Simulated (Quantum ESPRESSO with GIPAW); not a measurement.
# Solid-state NMR of Cs2NaScF6 by GIPAW

Wanted: NMR shieldings for each site of Cs2NaScF6.

Method: DFT, PBEsol, plane-wave PAW (pslibrary 1.0.0 recipes), scalar-relativistic, GIPAW; a patched development version of the program, in Quantum ESPRESSO with GIPAW 8.0dev (patched build).

**1. The structure**

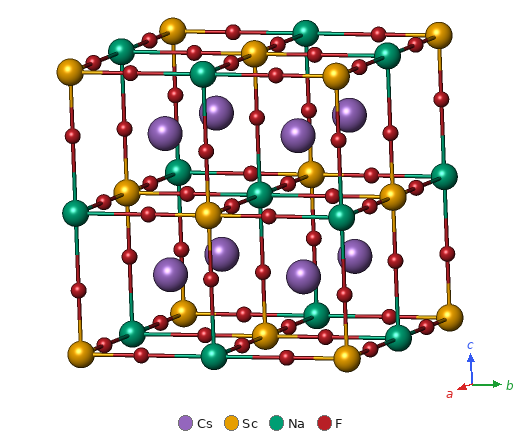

The cell as given, slightly off an axis (caesium purple, scandium orange, sodium teal, fluorine red). This picture shows the conventional cell, with its axes. Some periodic images of atoms are drawn too.

Structure file:

```cif
data_structure
_symmetry_space_group_name_H-M 'P 1'
_symmetry_Int_Tables_number 1
_cell_length_a 6.3589
_cell_length_b 6.3589
_cell_length_c 6.3589
_cell_angle_alpha 60.000
_cell_angle_beta 60.000
_cell_angle_gamma 60.000
_cell_volume 181.82
loop_
_atom_site_label
_atom_site_type_symbol
_atom_site_fract_x
_atom_site_fract_y
_atom_site_fract_z
_atom_site_occupancy
Cs1 Cs 0.25000 0.25000 0.25000 1
Cs2 Cs 0.75000 0.75000 0.75000 1
Sc3 Sc 0.00000 0.00000 0.00000 1
Na4 Na 0.50000 0.50000 0.50000 1
F5 F 0.77353 0.77353 0.22647 1
F6 F 0.77353 0.22647 0.77353 1
F7 F 0.22647 0.77353 0.22647 1
F8 F 0.22647 0.77353 0.77353 1
F9 F 0.22647 0.22647 0.77353 1
F10 F 0.77353 0.22647 0.22647 1
```

The cell is a computed entry of the Materials Project; it need not be the form that is stable at ambient conditions.

This structure had its atoms relaxed beforehand (DFT, PBEsol, plane-wave PAW (pslibrary 1.0.0 recipes), Quantum ESPRESSO with GIPAW), starting from the database entry, since shieldings follow bond lengths closely.

**2. Self-consistent run**

The shielding is a linear response of the occupied states, which this run provides. It is converged far beyond what an energy needs, since the response uses the wavefunctions themselves. No empty states are asked for: the response is solved without them. The mesh has a spacing of 0.41 Å⁻¹ at most. The PAW files were made with ld1.x from the pslibrary 1.0.0 recipes, with GIPAW reconstruction switched on (the recipe of F and Cs slightly mended, as the packaged one fails to give a sound file).

File scf.in:

```
&control
  calculation = 'scf'
  prefix = 'x'
  outdir = './tmp/'
  pseudo_dir = './'
/
&system
  ibrav = 0
  nat = 10
  ntyp = 4
  ecutwfc = 75
  ecutrho = 450
  nbnd = 40
/
&electrons
  conv_thr = 1.0d-10
  mixing_beta = 0.7
  electron_maxstep = 100
/
ATOMIC_SPECIES
  Cs 132.905 Cs.pbesol-spnd-kjpaw_psl.1.0.0-gipaw.UPF
  Sc 44.956 Sc.pbesol-spn-kjpaw_psl.1.0.0-gipaw.UPF
  Na 22.990 Na.pbesol-spn-kjpaw_psl.1.0.0-gipaw.UPF
  F 18.998 F.pbesol-n-kjpaw_psl.1.0.0-gipaw.UPF
CELL_PARAMETERS angstrom
  0.00000000 4.49644800 4.49644800
  4.49644800 0.00000000 4.49644800
  4.49644800 4.49644800 0.00000000
ATOMIC_POSITIONS crystal
  Cs 0.25000000 0.25000000 0.25000000
  Cs 0.75000000 0.75000000 0.75000000
  Sc 0.00000000 0.00000000 -0.00000000
  Na 0.50000000 0.50000000 0.50000000
  F 0.77353491 0.77353491 0.22646509
  F 0.77353491 0.22646509 0.77353491
  F 0.22646509 0.77353491 0.22646509
  F 0.22646509 0.77353491 0.77353491
  F 0.22646509 0.22646509 0.77353491
  F 0.77353491 0.22646509 0.22646509
K_POINTS automatic
  3 3 3 0 0 0
```

Run with:

```
> mpirun -np 4 pw.x -nk 4 -in scf.in > scf.out
```

Output:

```text
using ibrav=0 with symmetry is DISCOURAGED, use correct ibrav instead

     bravais-lattice index     =            0
     lattice parameter (alat)  =      12.0167  a.u.
     unit-cell volume          =    1226.9739 (a.u.)^3
     number of atoms/cell      =           10
     number of atomic types    =            4
     number of electrons       =        80.00
     number of Kohn-Sham states=           40
     kinetic-energy cutoff     =      75.0000  Ry
     charge density cutoff     =     450.0000  Ry
     scf convergence threshold =      1.0E-10
     mixing beta               =       0.7000
     number of iterations used =            8  plain     mixing
     Exchange-correlation= SLA-PW-PSX-PSC
                           (   1   4  10   8   0   0   0)
[...]
Cs                9.00   132.90500     Cs( 1.00)
     Sc               11.00    44.95600     Sc( 1.00)
     Na                9.00    22.99000     Na( 1.00)
     F                 7.00    18.99800     F ( 1.00)

     48 Sym. Ops., with inversion, found
[...]
number of k points=     4
[...]
Dense  grid:   197953 G-vectors     FFT dimensions: (  81,  81,  81)

     Smooth grid:   107395 G-vectors     FFT dimensions: (  72,  72,  72)

     Check: negative core charge=   -0.000002

     Initial potential from superposition of free atoms

     starting charge      79.9131, renormalised to      80.0000
     Starting wfcs are   49 randomized atomic wfcs

     Self-consistent Calculation

     iteration #  1     ecut=    75.00 Ry     beta= 0.70
     Davidson diagonalization with overlap
     ethr =  1.00E-02,  avg # of iterations =  1.0

     total energy              =   -1435.86624868 Ry
     estimated scf accuracy    <       1.34498242 Ry

     iteration #  2     ecut=    75.00 Ry     beta= 0.70
     Davidson diagonalization with overlap
     ethr =  1.68E-03,  avg # of iterations =  5.2

     total energy              =   -1436.23665149 Ry
     estimated scf accuracy    <       1.97769342 Ry

     iteration #  3     ecut=    75.00 Ry     beta= 0.70
     Davidson diagonalization with overlap
     ethr =  1.68E-03,  avg # of iterations =  4.8

     total energy              =   -1436.52989157 Ry
     estimated scf accuracy    <       0.04421321 Ry

[...]
total energy              =   -1436.59612278 Ry
[...]
iteration # 15     ecut=    75.00 Ry     beta= 0.70
     Davidson diagonalization with overlap
     ethr =  5.44E-11,  avg # of iterations =  7.0

     total energy              =   -1436.59612281 Ry
     estimated scf accuracy    <          3.4E-10 Ry

     iteration # 16     ecut=    75.00 Ry     beta= 0.70
     Davidson diagonalization with overlap
     ethr =  4.22E-13,  avg # of iterations = 10.8

     End of self-consistent calculation
     [one-electron energies left out]

!    total energy              =   -1436.59612282 Ry
     total all-electron energy =    -34182.775591 Ry
     estimated scf accuracy    <          5.7E-11 Ry

     The total energy is the sum of the following terms:
     one-electron contribution =    -307.57942104 Ry
     hartree contribution      =     197.29959579 Ry
     xc contribution           =    -130.84608776 Ry
     ewald contribution        =    -344.90681082 Ry
     one-center paw contrib.   =    -850.56339900 Ry

     convergence has been achieved in  16 iterations
[...]
JOB DONE.
```

Elapsed: 59 s, on 4 MPI ranks of Arm Neoverse V1, shared host; peak memory 1.5 GiB; 3.9 min of CPU time.

It converged in 16 cycles to an estimated accuracy of 6e-11 Ry, on 4 irreducible k-points.

**3. Magnetic response**

A uniform field breaks periodicity, so gipaw.x applies it as a wave of small q and takes the limit. It solves for the first-order states, builds the induced current and gets the field at each nucleus by Biot–Savart; the PAW spheres add what the smooth waves miss near the nuclei. pawproj makes the reconstruction use the PAW data sets' own projectors.

File nmr.in:

```
&inputgipaw
  job = 'nmr'
  prefix = 'x'
  tmp_dir = './tmp/'
  restart_mode = 'from_scratch'
  verbosity = 'low'
  q_gipaw = 0.01
  spline_ps = .true.
  conv_threshold = 1.0d-11
  use_nmr_macroscopic_shape = .false.
  pawproj(1) = .true.
  pawproj(2) = .true.
  pawproj(3) = .true.
  pawproj(4) = .true.
/
```

Run with:

```
> mpirun -np 4 gipaw.x -in nmr.in > nmr.out
```

Output:

```text
[banner, memory and clock lines left out]
[a note of our patched build left out]

     Parallelizing q-star over 1 images

     IMPORTANT: XC functional enforced from input :
     Exchange-correlation= PBESOL
                           (   1   4  10   8   0   0   0)
     Any further DFT definition will be discarded
     Please, verify this is what you really want

     Check: negative core charge=   -0.000002
[...]
projs nearly linearly dependent: l=0  n1,n2= 1, 2  s=  0.99599683
[...]
alpha_pv=     94.5872 eV

     spline_ps is .false., expect some extrapolation errors

     q-space interpolation up to    90.00 Rydberg

     GIPAW job: nmr
     NMR macroscopic correction: no
[...]
Computing the magnetic susceptibility     isolve=0    ethr=  0.1000E-10
     Starting from scratch
     k-point #    1 of     4      pool #  1    cpu time:       2.4
[...]
End of magnetic susceptibility calculation

     f-sum rule (1st term):
           -73.8551          0.0000          0.0000
             0.0000        -73.8551          0.0000
             0.0000          0.0000        -73.8551

     f-sum rule (2nd term):
            -2.6517         -0.0000         -0.0000
            -0.0000         -2.6517          0.0000
            -0.0000          0.0000         -2.6517

     f-sum rule (should be   -76.4984):
           -76.5069          0.0000          0.0000
             0.0000        -76.5069          0.0000
             0.0000          0.0000        -76.5069

[... susceptibilities left out ...]
     Contributions to the NMR chemical shifts: -------------------------------

     Macroscopic shape contribution in ppm:                    0.00
             0.0000          0.0000          0.0000
             0.0000          0.0000          0.0000
             0.0000          0.0000          0.0000

     Core contribution in ppm:

     Atom  1  Cs  pos: (  0.353553  0.353553  0.353553)  core sigma:        5983.18
     Atom  2  Cs  pos: (  1.060660  1.060660  1.060660)  core sigma:        5983.18
     Atom  3  Sc  pos: (  0.000000  0.000000  0.000000)  core sigma:        1336.06
     Atom  4  Na  pos: (  0.707107  0.707107  0.707107)  core sigma:         376.66
     Atom  5  F   pos: (  0.707107  0.707107  1.093944)  core sigma:         305.83
     Atom  6  F   pos: (  0.707107  1.093944  0.707107)  core sigma:         305.83
     Atom  7  F   pos: (  0.707107  0.320270  0.707107)  core sigma:         305.83
     Atom  8  F   pos: (  1.093944  0.707107  0.707107)  core sigma:         305.83
     Atom  9  F   pos: (  0.707107  0.707107  0.320270)  core sigma:         305.83
     Atom 10  F   pos: (  0.320270  0.707107  0.707107)  core sigma:         305.83

     Bare contribution in ppm:

     Atom  1  Cs  pos: (  0.353553  0.353553  0.353553)  bare sigma:          96.19
[...]
Atom  2  Cs  pos: (  1.060660  1.060660  1.060660)  bare sigma:          96.19
[...]
Atom  3  Sc  pos: (  0.000000  0.000000  0.000000)  bare sigma:           2.08
[...]
Atom  4  Na  pos: (  0.707107  0.707107  0.707107)  bare sigma:         127.16
[...]
Atom  5  F   pos: (  0.707107  0.707107  1.093944)  bare sigma:          61.92
[...]
Atom  6  F   pos: (  0.707107  1.093944  0.707107)  bare sigma:          61.92
[...]
Atom  7  F   pos: (  0.707107  0.320270  0.707107)  bare sigma:          61.92
[...]
Atom  8  F   pos: (  1.093944  0.707107  0.707107)  bare sigma:          61.92
[...]
Atom  9  F   pos: (  0.707107  0.707107  0.320270)  bare sigma:          61.92
[...]
Atom 10  F   pos: (  0.320270  0.707107  0.707107)  bare sigma:          61.92
[...]
Diamagnetic contribution in ppm:

     Atom  1  Cs  pos: (  0.353553  0.353553  0.353553)  dia sigma:         -22.60
[...]
Atom  2  Cs  pos: (  1.060660  1.060660  1.060660)  dia sigma:         -22.60
[...]
Atom  3  Sc  pos: (  0.000000  0.000000  0.000000)  dia sigma:          -9.51
[...]
Atom  4  Na  pos: (  0.707107  0.707107  0.707107)  dia sigma:         108.23
[...]
Atom  5  F   pos: (  0.707107  0.707107  1.093944)  dia sigma:          42.98
[...]
Atom  6  F   pos: (  0.707107  1.093944  0.707107)  dia sigma:          42.98
[...]
Atom  7  F   pos: (  0.707107  0.320270  0.707107)  dia sigma:          42.98
[...]
Atom  8  F   pos: (  1.093944  0.707107  0.707107)  dia sigma:          42.98
[...]
Atom  9  F   pos: (  0.707107  0.707107  0.320270)  dia sigma:          42.98
[...]
Atom 10  F   pos: (  0.320270  0.707107  0.707107)  dia sigma:          42.98
[...]
Paramagnetic contribution in ppm:

     Atom  1  Cs  pos: (  0.353553  0.353553  0.353553)  para sigma:       -3111.25
[...]
Atom  2  Cs  pos: (  1.060660  1.060660  1.060660)  para sigma:       -3111.25
[...]
Atom  3  Sc  pos: (  0.000000  0.000000  0.000000)  para sigma:        -188.20
[...]
Atom  4  Na  pos: (  0.707107  0.707107  0.707107)  para sigma:         616.23
[...]
Atom  5  F   pos: (  0.707107  0.707107  1.093944)  para sigma:          57.85
[...]
Atom  6  F   pos: (  0.707107  1.093944  0.707107)  para sigma:          57.85
[...]
Atom  7  F   pos: (  0.707107  0.320270  0.707107)  para sigma:          57.85
[...]
Atom  8  F   pos: (  1.093944  0.707107  0.707107)  para sigma:          57.85
[...]
Atom  9  F   pos: (  0.707107  0.707107  0.320270)  para sigma:          57.85
[...]
Atom 10  F   pos: (  0.320270  0.707107  0.707107)  para sigma:          57.85
[...]
Paramagnetic US occ-occ contribution in ppm:

     Atom  1  Cs  pos: (  0.353553  0.353553  0.353553)  para_oo sigma:          -5.25
[...]
Atom  2  Cs  pos: (  1.060660  1.060660  1.060660)  para_oo sigma:          -5.25
[...]
Atom  3  Sc  pos: (  0.000000  0.000000  0.000000)  para_oo sigma:          -6.87
[...]
Atom  4  Na  pos: (  0.707107  0.707107  0.707107)  para_oo sigma:          -2.27
[...]
Atom  5  F   pos: (  0.707107  0.707107  1.093944)  para_oo sigma:           2.61
[...]
Atom  6  F   pos: (  0.707107  1.093944  0.707107)  para_oo sigma:           2.61
[...]
Atom  7  F   pos: (  0.707107  0.320270  0.707107)  para_oo sigma:           2.61
[...]
Atom  8  F   pos: (  1.093944  0.707107  0.707107)  para_oo sigma:           2.61
[...]
Atom  9  F   pos: (  0.707107  0.707107  0.320270)  para_oo sigma:           2.61
[...]
Atom 10  F   pos: (  0.320270  0.707107  0.707107)  para_oo sigma:           2.61
[...]
Paramagnetic US L_R Q_R contribution in ppm:

     Atom  1  Cs  pos: (  0.353553  0.353553  0.353553)  para_lq sigma:        2587.31
[...]
Atom  2  Cs  pos: (  1.060660  1.060660  1.060660)  para_lq sigma:        2587.31
[...]
Atom  3  Sc  pos: (  0.000000  0.000000  0.000000)  para_lq sigma:        -390.33
[...]
Atom  4  Na  pos: (  0.707107  0.707107  0.707107)  para_lq sigma:        -660.68
[...]
Atom  5  F   pos: (  0.707107  0.707107  1.093944)  para_lq sigma:        -323.09
[...]
Atom  6  F   pos: (  0.707107  1.093944  0.707107)  para_lq sigma:        -323.09
[...]
Atom  7  F   pos: (  0.707107  0.320270  0.707107)  para_lq sigma:        -323.09
[...]
Atom  8  F   pos: (  1.093944  0.707107  0.707107)  para_lq sigma:        -323.09
[...]
Atom  9  F   pos: (  0.707107  0.707107  0.320270)  para_lq sigma:        -323.09
[...]
Atom 10  F   pos: (  0.320270  0.707107  0.707107)  para_lq sigma:        -323.09
[...]
Total NMR chemical shifts in ppm: ---------------------------------------
     (adopting the Simpson convention for anisotropy and asymmetry)-----------

     Atom  1  Cs  pos: (  0.353553  0.353553  0.353553)  Total sigma:        5527.58
          5527.5831          0.0000         -0.0000
            -0.0000       5527.5831          0.0000
            -0.0000          0.0000       5527.5831

     Cs      1    anisotropy:      0.00    eta:    0.0000
[...]
Atom  2  Cs  pos: (  1.060660  1.060660  1.060660)  Total sigma:        5527.58
[... its tensor is left out ...]
     Atom  3  Sc  pos: (  0.000000  0.000000  0.000000)  Total sigma:         743.23
           743.2298          0.0000         -0.0000
             0.0000        743.2298         -0.0000
            -0.0000         -0.0000        743.2298

     Sc      3    anisotropy:      0.00    eta:    0.0000
[...]
Atom  4  Na  pos: (  0.707107  0.707107  0.707107)  Total sigma:         565.32
           565.3241          0.0000          0.0000
             0.0000        565.3241          0.0000
             0.0000          0.0000        565.3241

     Na      4    anisotropy:      0.00    eta:    0.0000
[...]
Atom  5  F   pos: (  0.707107  0.707107  1.093944)  Total sigma:         148.11
            82.5283          0.0000         -0.0000
            -0.0000         82.5283         -0.0000
            -0.0000          0.0000        279.2599

     F       5    anisotropy:    196.73    eta:    0.0000
[...]
Atom  6  F   pos: (  0.707107  1.093944  0.707107)  Total sigma:         148.11
[... its tensor is left out ...]
     Atom  7  F   pos: (  0.707107  0.320270  0.707107)  Total sigma:         148.11
[... its tensor is left out ...]
     Atom  8  F   pos: (  1.093944  0.707107  0.707107)  Total sigma:         148.11
[... its tensor is left out ...]
     Atom  9  F   pos: (  0.707107  0.707107  0.320270)  Total sigma:         148.11
[... its tensor is left out ...]
     Atom 10  F   pos: (  0.320270  0.707107  0.707107)  Total sigma:         148.11
[... its tensor is left out ...]
```

Run time: 9.3 min. Hardware: 4 MPI ranks; peak memory 0.89 GiB.

The f-sum rule is met to 0.0085 of 76.5 (0.01 %). Converged shieldings require that this miss be small, but a small miss does not prove them.

From the symmetric part of each tensor, with principal values σ11 ≤ σ22 ≤ σ33: σ_iso is their mean, the span is σ33 − σ11 and the skew 3(σ_iso − σ22)/span. (gipaw.x prints an anisotropy in another convention.)

| site | atom no. | atoms in cell | σ_iso (ppm) | span (ppm) | skew |
| --- | --- | --- | --- | --- | --- |
| Cs | 1 | 2 | 5528 | 0 | - |
| Sc | 3 | 1 | 743 | 0 | - |
| Na | 4 | 1 | 565.3 | 0.0 | - |
| F | 5 | 6 | 148.1 | 196.7 | 1.00 |

The macroscopic shape term is switched off. For a spherical sample the valence susceptibility of this run would add about 8 ppm to every site, a rough estimate, since the susceptibility converges slowly and lacks part of the PAW terms. Differences within the crystal don't depend on it, but shieldings of different compounds can't be compared to better than a few ppm without it.

Cs, Sc and Na sit on cubic site symmetry, where the tensor must be isotropic. An axis of order three or more runs through F, so two principal values coincide and the skew is ±1. In this run the largest span is that of F (site symmetry 4mm), with principal values 82.5, 82.5 and 279.3 ppm.

How the isotropic values are made up (ppm). The core part is that of the free atom's core; bare is the current of the smooth valence states; the last two are what the PAW spheres add to the diamagnetic and the paramagnetic current:

| site | core | bare | reconstruction, dia | reconstruction, para |
| --- | --- | --- | --- | --- |
| Cs | 5983.2 | 96.2 | -22.6 | -529.2 |
| Sc | 1336.1 | 2.1 | -9.5 | -585.4 |
| Na | 376.7 | 127.2 | 108.2 | -46.7 |
| F | 305.8 | 61.9 | 43.0 | -262.6 |

**4. NMR parameters by site**

Covalently bonded atoms count as neighbours within 1.18 times the sum of their radii. Otherwise a cation's neighbours lie within 1.2 times its shortest bond (1.3 for large cations, each anion's radius taken off where they differ), and an anion's are the cations that count it.

| site | atom no. | atoms in cell | surroundings | bonds (Å) | σ_iso (ppm) |
| --- | --- | --- | --- | --- | --- |
| Cs | 1 | 2 | CsF12 | 3.187 | 5528 |
| Sc | 3 | 1 | ScF6 | 2.037 | 743 |
| Na | 4 | 1 | NaF6 | 2.460 | 565.3 |
| F | 5 | 6 | bound to ScNaCs4 | 2.04 to 3.19 | 148.1 |

(Continued in part 2 of 2.)

[Banner, clock, file and message-heading lines were taken out of the pw.x and gipaw.x logs.]

[Logs are printed without paths, hosts, clocks, repeated set-up lines and the standing remarks that a program may print on its own settings, such as how far it seeks lower states.]

[Hosts, paths, dates, database ids (printed as entryN), source tags and the programs' standing remarks are cut or masked in the printed files.]

[Where no reference line passes its bar on scatter, no shift is given, so a measured shift of this compound may stand uncompared.]
